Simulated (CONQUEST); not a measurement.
System: Al₃GaN₄, space group P-43m (No. 215).

Structure:
```
CELL_PARAMETERS angstrom
4.40144 0.00000 0.00000
0.00000 4.40144 0.00000
0.00000 0.00000 4.40144
ATOMIC_POSITIONS crystal
Ga 0.00000 0.00000 0.00000
Al 0.50000 0.50000 0.00000
Al 0.50000 0.00000 0.50000
Al 0.00000 0.50000 0.50000
N 0.25584 0.25584 0.74416
N 0.74416 0.74416 0.74416
N 0.74416 0.25584 0.25584
N 0.25584 0.74416 0.25584
```

Calculation (CONQUEST 1.3): DFT in numerical atomic orbitals with pseudopotentials, no spin polarisation; energies at scaled volumes of the given cell, shape and fractions fixed, counted from the fit's minimum, third-order Birch-Murnaghan fit. Level: PBEsol.

```
         setting                            value
          k mesh                            6×6×6
     occupations                      Fermi–Dirac
  smearing width                          0.05 eV
      potentials             PseudoDojo NC PBEsol
program settings  basis DZP, grid points 48,48,48
```

Predict the energy against volume. The volume takes the values 10.02, 10.23, 10.45, 10.66, 10.87, 11.08, 11.30 Å³/atom.

A third-order Birch–Murnaghan fit gives V0 = 10.86 Å³/atom, B0 = 193 GPa and B′ = 4.0. The energy is 44.51 meV/atom at volume 10.02 Å³/atom and 10.12 meV/atom at 11.30 Å³/atom; the lowest computed point is at volume 10.87 Å³/atom (0.08 meV/atom), and no other minimum shows.

```
volume (Å³/atom)  energy (meV/atom)
           10.02              44.51
           10.23              23.97
           10.45               9.97
           10.66               2.21
           10.87               0.08
           11.08               2.78
           11.30              10.12
```

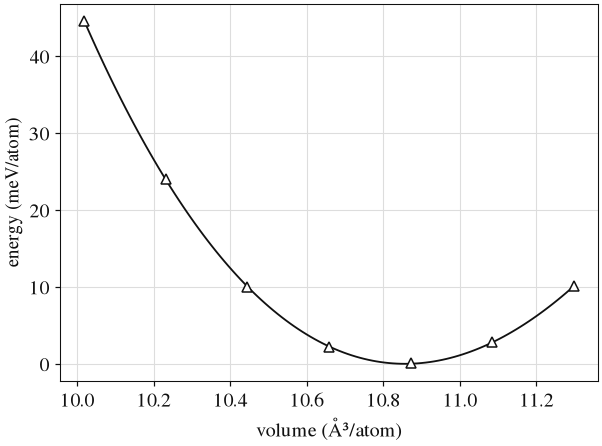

Caveats: shape and atomic fractions are frozen while scaling, which makes layered, chain and framework solids too stiff.

The PBEsol equation of state behind this took 22 min on one thread of Intel Xeon Platinum 8488C (Sapphire Rapids). The host was shared, so the time is rough.
